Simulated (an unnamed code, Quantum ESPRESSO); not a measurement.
## RbCl (Pm-3m): phonons by linear response

Wanted: phonon bands, density of states and zone-centre response of RbCl (Pm-3m).

Method: DFT LDA, scalar-relativistic, plane waves, GBRV ultrasoft pseudopotentials, in Quantum ESPRESSO 7.5.

## 1. Set-up

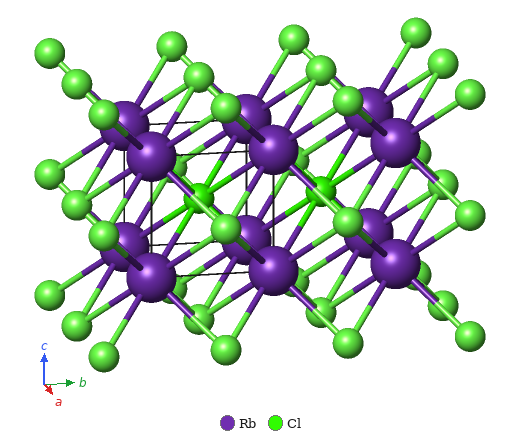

The starting structure, seen slightly off an axis (rubidium purple, chlorine green). 1×2×1 cells are drawn. Some periodic images of atoms are drawn too.

## 2. A probe with smearing

A cheap run with smearing and empty bands tells whether the crystal has a gap, which decides between fixed occupations and smearing later on.

Contents of probe.in:

```
&control
   calculation = 'scf'
   prefix = 'x'
   outdir = './tmp'
   pseudo_dir = './pseudo'
   tprnfor = .true.
   tstress = .true.
   verbosity = 'high'
/
&system
   ibrav = 1
   celldm(1) = 7.4379063
   nat = 2
   ntyp = 2
   ecutwfc = 40.0
   ecutrho = 240.0
   occupations = 'smearing'
   smearing = 'gaussian'
   degauss = 0.01
/
&electrons
   conv_thr = 1.0d-07
   mixing_beta = 0.7
   electron_maxstep = 100
/
ATOMIC_SPECIES
 Rb     85.4678  Rb.upf
 Cl     35.4500  Cl.upf
ATOMIC_POSITIONS crystal
 Rb     0.000000000   0.000000000   0.000000000
 Cl     0.500000000   0.500000000   0.500000000
K_POINTS automatic
 4 4 4 0 0 0
```

Launch:

```sh
$ OMP_NUM_THREADS=1 mpirun -n 4 pw.x -nk 4 -in probe.in > probe.out
```

The program printed:

```text
[banners, grids, parts of the stress and lines that vanish by symmetry left out]
Program PWSCF v.7.5
     bravais-lattice index     =            1
     lattice parameter (alat)  =       7.4379  a.u.
[...]
kinetic-energy cutoff     =      40.0000  Ry
     charge density cutoff     =     240.0000  Ry
     scf convergence threshold =      1.0E-07
[...]
Exchange-correlation=  SLA  PZ   NOGX NOGC
                           (   1   1   0   0   0   0   0)
[...]
48 Sym. Ops., with inversion, found
[...]
(     0          1          0      )
                  (     0          0          1      )
[...]
(  0.0000000  1.0000000  0.0000000 )
                  (  0.0000000  0.0000000  1.0000000 )
[...]
(     0         -1          0      )
                  (     0          0          1      )
[...]
(  0.0000000 -1.0000000  0.0000000 )
[...]
(     0          0          1      )
                  (     1          0          0      )
[...]
( -1.0000000  0.0000000  0.0000000 )
                  (  0.0000000  1.0000000  0.0000000 )
[...]
number of k points=    10  Gaussian smearing, width (Ry)=  0.0100
[...]
End of self-consistent calculation
[...]
the Fermi energy is     5.1072 ev
!    total energy              =     -86.83588972 Ry
[...]
convergence has been achieved in   6 iterations
[...]
atom    1 type  1   force =     0.00000000    0.00000000    0.00000000
     atom    2 type  2   force =     0.00000000    0.00000000    0.00000000
[...]
Total force =     0.000000     Total SCF correction =     0.000000
[...]
total   stress  (Ry/bohr**3)                   (kbar)     P=      -23.42
[...]
XML data file, charge density, pseudopotentials, collected wavefunctions

   JOB DONE.
```

The job ended after 2.3 s (4 MPI ranks of Arm Neoverse V1, shared host; 9 s of CPU time).

Numbers from this step:

- volume per atom: 30.49 Å³
- pressure: -2.342 GPa
- gap on the k-mesh: 4.522 eV

A gap of 4.5 eV opens on this mesh, so the crystal is taken as an insulator; the start stands at -2.3 GPa.

## 3. Relaxing the cell and atoms

The harmonic expansion starts where the forces on the atoms vanish, and stress shifts the frequencies, so cell and atoms are relaxed with tight thresholds.

Contents of relax.in:

```
&control
   calculation = 'vc-relax'
   prefix = 'x'
   outdir = './tmp'
   pseudo_dir = './pseudo'
   tprnfor = .true.
   tstress = .true.
   forc_conv_thr = 2.0d-05
   etot_conv_thr = 1.0d-07
   nstep = 40
/
&system
   ibrav = 1
   celldm(1) = 7.4379063
   nat = 2
   ntyp = 2
   ecutwfc = 40.0
   ecutrho = 240.0
   occupations = 'fixed'
   nbnd = 10
/
&electrons
   conv_thr = 1.0d-11
   mixing_beta = 0.7
   electron_maxstep = 100
/
&ions
/
&cell
   press_conv_thr = 0.1
/
ATOMIC_SPECIES
 Rb     85.4678  Rb.upf
 Cl     35.4500  Cl.upf
ATOMIC_POSITIONS crystal
 Rb     0.000000000   0.000000000   0.000000000
 Cl     0.500000000   0.500000000   0.500000000
K_POINTS automatic
 6 6 6 0 0 0
```

Launch:

```sh
$ OMP_NUM_THREADS=1 mpirun -n 4 pw.x -nk 4 -in relax.in > relax.out
```

The program printed:

```text
[banners, grids, parts of the stress and lines that vanish by symmetry left out]
[banner, memory and clock lines left out]
Program PWSCF v.7.5

[...]
kinetic-energy cutoff     =      40.0000  Ry
     charge density cutoff     =     240.0000  Ry
     scf convergence threshold =      1.0E-11
[...]
energy convergence thresh.=      1.0E-07
     force convergence thresh. =      2.0E-05
     press convergence thresh. =      1.0E-01
     Exchange-correlation=  SLA  PZ   NOGX NOGC
                           (   1   1   0   0   0   0   0)
[...]
48 Sym. Ops., with inversion, found
[...]
number of k points=    20
[...]
End of self-consistent calculation
[...]
highest occupied, lowest unoccupied level (ev):     2.4230    6.9459
!    total energy              =     -86.83600320 Ry
[...]
convergence has been achieved in   9 iterations
[...]
atom    1 type  1   force =     0.00000000    0.00000000    0.00000000
     atom    2 type  2   force =     0.00000000    0.00000000    0.00000000
     Total force =     0.000000     Total SCF correction =     0.000000
[...]
total   stress  (Ry/bohr**3)                   (kbar)     P=      -23.73
[...]
number of bfgs steps    =   0
[...]
CELL_PARAMETERS (alat=  7.43790630)
[...]
ATOMIC_POSITIONS (crystal)
Rb               0.0000000000        0.0000000000        0.0000000000
Cl               0.5000000000        0.5000000000        0.5000000000
[...]
New effective cutoffs (rho, wfc):  241.72   40.31
[...]
End of self-consistent calculation
[...]
highest occupied, lowest unoccupied level (ev):     2.5235    7.1004
!    total energy              =     -86.83677395 Ry
[...]
convergence has been achieved in   7 iterations
[...]
atom    1 type  1   force =     0.00000000    0.00000000    0.00000000
     atom    2 type  2   force =     0.00000000    0.00000000    0.00000000
     Total force =     0.000000     Total SCF correction =     0.000000
[...]
total   stress  (Ry/bohr**3)                   (kbar)     P=      -21.98
[...]
number of bfgs steps    =   1
[...]
WARNING: bfgs curvature condition failed, Theta= 0.871
[...]
CELL_PARAMETERS (alat=  7.43790630)
[...]
ATOMIC_POSITIONS (crystal)
Rb               0.0000000000        0.0000000000        0.0000000000
Cl               0.5000000000        0.5000000000        0.5000000000
[...]
New effective cutoffs (rho, wfc):  244.68   40.80
[...]
End of self-consistent calculation
[...]
highest occupied, lowest unoccupied level (ev):     2.6779    7.3386
!    total energy              =     -86.83778920 Ry
[...]
convergence has been achieved in  10 iterations
[...]
atom    1 type  1   force =     0.00000000    0.00000000    0.00000000
     atom    2 type  2   force =     0.00000000    0.00000000    0.00000000
     Total force =     0.000000     Total SCF correction =     0.000000
[...]
total   stress  (Ry/bohr**3)                   (kbar)     P=      -19.09
[...]
number of bfgs steps    =   2
[...]
CELL_PARAMETERS (alat=  7.43790630)
[...]
ATOMIC_POSITIONS (crystal)
[...]
New effective cutoffs (rho, wfc):  249.23   41.56
[...]
End of self-consistent calculation
[...]
convergence has been achieved in  10 iterations
[...]
atom    1 type  1   force =     0.00000000    0.00000000    0.00000000
     atom    2 type  2   force =     0.00000000    0.00000000    0.00000000
     Total force =     0.000000     Total SCF correction =     0.000000
[...]
total   stress  (Ry/bohr**3)                   (kbar)     P=       -4.89
[...]
number of bfgs steps    =   4
[...]
CELL_PARAMETERS (alat=  7.43790630)
[...]
ATOMIC_POSITIONS (crystal)
[...]
New effective cutoffs (rho, wfc):  260.01   43.36
[...]
highest occupied, lowest unoccupied level (ev):     3.5016    8.6243
!    total energy              =     -86.84016549 Ry
[...]
convergence has been achieved in   9 iterations
[...]
atom    1 type  1   force =     0.00000000    0.00000000    0.00000000
     atom    2 type  2   force =     0.00000000    0.00000000    0.00000000
     Total force =     0.000000     Total SCF correction =     0.000000
[...]
total   stress  (Ry/bohr**3)                   (kbar)     P=        0.70
[...]
number of bfgs steps    =   5
[...]
CELL_PARAMETERS (alat=  7.43790630)
[...]
ATOMIC_POSITIONS (crystal)
[...]
New effective cutoffs (rho, wfc):  259.55   43.28
[...]
highest occupied, lowest unoccupied level (ev):     3.4761    8.5841
!    total energy              =     -86.84016772 Ry
[...]
convergence has been achieved in   9 iterations
[...]
atom    1 type  1   force =     0.00000000    0.00000000    0.00000000
     atom    2 type  2   force =     0.00000000    0.00000000    0.00000000
     Total force =     0.000000     Total SCF correction =     0.000000
[...]
total   stress  (Ry/bohr**3)                   (kbar)     P=       -0.03
[...]
number of bfgs steps    =   6
[...]
CELL_PARAMETERS (alat=  7.43790630)
[...]
ATOMIC_POSITIONS (crystal)
[...]
New effective cutoffs (rho, wfc):  259.56   43.28
[...]
End of self-consistent calculation
[...]
highest occupied, lowest unoccupied level (ev):     3.4770    8.5856
!    total energy              =     -86.84016772 Ry
[...]
convergence has been achieved in   4 iterations
[...]
atom    1 type  1   force =     0.00000000    0.00000000    0.00000000
     atom    2 type  2   force =     0.00000000    0.00000000    0.00000000
     Total force =     0.000000     Total SCF correction =     0.000000
[...]
total   stress  (Ry/bohr**3)                   (kbar)     P=       -0.00
[...]
bfgs converged in   8 scf cycles and   7 bfgs steps
[...]
End of BFGS Geometry Optimization
     Final enthalpy           =     -86.8401677240 Ry
     File ./tmp/x.bfgs deleted, as requested
[...]
CELL_PARAMETERS (alat=  7.43790630)
[...]
ATOMIC_POSITIONS (crystal)
Rb               0.0000000000        0.0000000000        0.0000000000
Cl               0.5000000000        0.5000000000        0.5000000000
[...]
Final scf calculation at the relaxed structure.
[...]
kinetic-energy cutoff     =      40.0000  Ry
     charge density cutoff     =     240.0000  Ry
     scf convergence threshold =      1.0E-13
[...]
press convergence thresh. =      1.0E-01
     Exchange-correlation=  SLA  PZ   NOGX NOGC
                           (   1   1   0   0   0   0   0)
[...]
48 Sym. Ops., with inversion, found
[...]
number of k points=    20
[...]
End of self-consistent calculation
[...]
highest occupied, lowest unoccupied level (ev):     3.4770    8.5856
!    total energy              =     -86.84015979 Ry
[...]
convergence has been achieved in  12 iterations
[...]
atom    1 type  1   force =     0.00000000    0.00000000    0.00000000
     atom    2 type  2   force =     0.00000000    0.00000000    0.00000000
     Total force =     0.000000     Total SCF correction =     0.000000
[...]
total   stress  (Ry/bohr**3)                   (kbar)     P=        0.02
[...]
XML data file, charge density, pseudopotentials, collected wavefunctions
```

Run time: 20 s. Hardware: 4 MPI ranks; 79 s of CPU time.

The steps of the relaxation:

```
step  energy less that of the first step (eV)  largest force (eV/Å)  pressure (GPa)  volume (Å³)
   1                                   0.0000                0.0000           -2.37        60.98
   2                                  -0.0105                0.0000           -2.20        60.24
   3                                  -0.0243                0.0000           -1.91        59.15
   4                                  -0.0409                0.0000           -1.41        57.54
   5                                  -0.0552                0.0000           -0.49        55.18
   6                                  -0.0566                0.0000            0.07        54.00
   7                                  -0.0567                0.0000            0.00        54.14
   8                                  -0.0567                0.0000            0.00        54.14
   9                                  -0.0566                0.0000            0.00        54.14
```

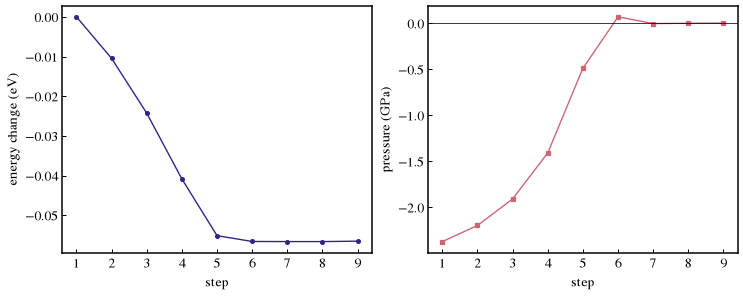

Energy and pressure along the relaxation.

```
conventional cell, symmetrised  before  after   change
                         a (Å)   3.936  3.783   -3.9 %
                         b (Å)   3.936  3.783   -3.9 %
                         c (Å)   3.936  3.783   -3.9 %
              volume (Å³/atom)   30.49  27.07  -11.2 %
```

The relaxed structure:

```
CELL_PARAMETERS angstrom
3.78294 0.00000 0.00000
0.00000 3.78294 0.00000
0.00000 0.00000 3.78294
ATOMIC_POSITIONS crystal
Rb 0.00000 0.00000 0.00000
Cl 0.50000 0.50000 0.50000
```

The last row of the table of steps is pw.x's closing run on a basis chosen anew for the final cell, so its energy can jump.

Read from the output:

```
volume per atom   : 27.07 Å³
pressure          : 0.002 GPa
gap on the k-mesh : 5.109 eV
```

The volume changes by -11.2 % from the cell with which this run began.

## 4. Ground state

The response is built on this ground state, so it is converged far tighter than an energy would need. With a gap, occupations are fixed, which also allows the response to an electric field.

Contents of scf.in:

```
&control
   calculation = 'scf'
   prefix = 'x'
   outdir = './tmp'
   pseudo_dir = './pseudo'
   tprnfor = .true.
   tstress = .true.
/
&system
   ibrav = 1
   celldm(1) = 7.14872416
   nat = 2
   ntyp = 2
   ecutwfc = 40.0
   ecutrho = 240.0
   occupations = 'fixed'
   nbnd = 10
/
&electrons
   conv_thr = 1.0d-12
   mixing_beta = 0.7
   electron_maxstep = 100
/
ATOMIC_SPECIES
 Rb     85.4678  Rb.upf
 Cl     35.4500  Cl.upf
ATOMIC_POSITIONS crystal
 Rb     0.000000000   0.000000000   0.000000000
 Cl     0.500000000   0.500000000   0.500000000
K_POINTS automatic
 6 6 6 0 0 0
```

Launch:

```sh
$ OMP_NUM_THREADS=1 mpirun -n 4 pw.x -nk 4 -in scf.in > scf.out
```

The program printed:

```text
[banners, grids, parts of the stress and lines that vanish by symmetry left out]
[banner, memory and clock lines left out]
Program PWSCF v.7.5

[...]
kinetic-energy cutoff     =      40.0000  Ry
     charge density cutoff     =     240.0000  Ry
     scf convergence threshold =      1.0E-12
[...]
Exchange-correlation=  SLA  PZ   NOGX NOGC
                           (   1   1   0   0   0   0   0)
[...]
48 Sym. Ops., with inversion, found
[...]
number of k points=    20
[...]
End of self-consistent calculation
[...]
highest occupied, lowest unoccupied level (ev):     3.4770    8.5856
!    total energy              =     -86.84015979 Ry
[...]
convergence has been achieved in  10 iterations
[...]
atom    1 type  1   force =     0.00000000    0.00000000    0.00000000
     atom    2 type  2   force =     0.00000000    0.00000000    0.00000000
     Total force =     0.000000     Total SCF correction =     0.000000
[...]
total   stress  (Ry/bohr**3)                   (kbar)     P=        0.02
[...]
XML data file, charge density, pseudopotentials, collected wavefunctions
```

It took 3.2 s on 4 MPI ranks; 12 s of CPU time.

The cell stands at 0.002 GPa, close enough for phonons.

(Continued in part 2 of 4.)

[Host names and launcher messages were left out of these logs when they were recorded.]

[Logs are printed without paths, hosts, clocks, repeated set-up lines and the standing remarks that a program may print on its own settings, such as how far it seeks lower states.]

[Hosts, paths, dates, database ids (printed as entryN), source tags and the programs' standing remarks are cut or masked in the printed files.]
